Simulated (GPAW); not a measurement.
Consider Al (slab).

```
CELL_PARAMETERS angstrom
2.86234 0.00000 0.00000
-1.43117 2.47886 0.00000
0.00000 0.00000 24.34836
ATOMIC_POSITIONS crystal
Al 0.66667 0.33333 0.30803
Al 0.33333 0.66667 0.40401
Al 0.00000 0.00000 0.50000
Al 0.66667 0.33333 0.59599
Al 0.33333 0.66667 0.69197
```

All numbers below come from Kohn-Sham DFT of a periodic cell, LDA, PAW data sets made by gpaw-setup for the functional in GPAW 26.7.0.

### What can the converged valence pseudo-density tell about the bonding?

Al–Al (2.86 Å): ρ is about 0.2 e/Å³ halfway.

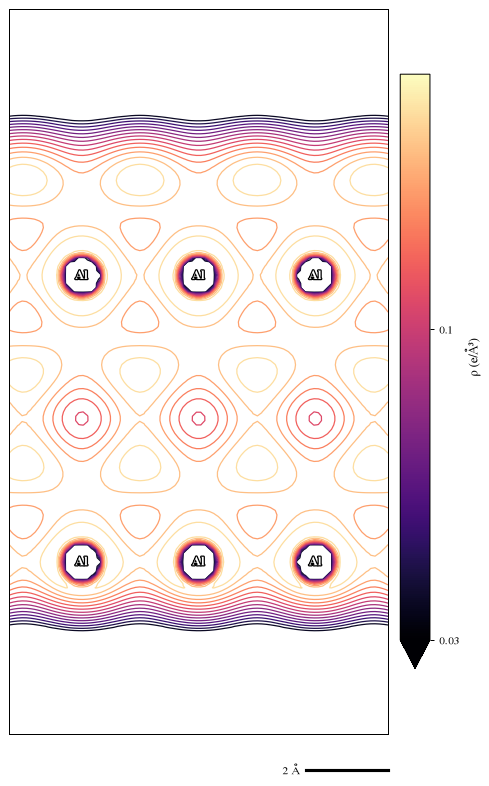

Computed valence pseudo-density on the (11̄0) plane of the calculation cell, a cut from vacuum to vacuum. Atoms just off the plane (Al, 0.8 Å away) can leave unmarked features too.

The density is the valence pseudo-density of a PAW calculation; it isn't the true density close to the nuclei.

Timing: a run of the GPAW calculation behind this (5 atoms in its input) took 21 s on one thread of Arm Neoverse V1. The host was shared with other jobs.
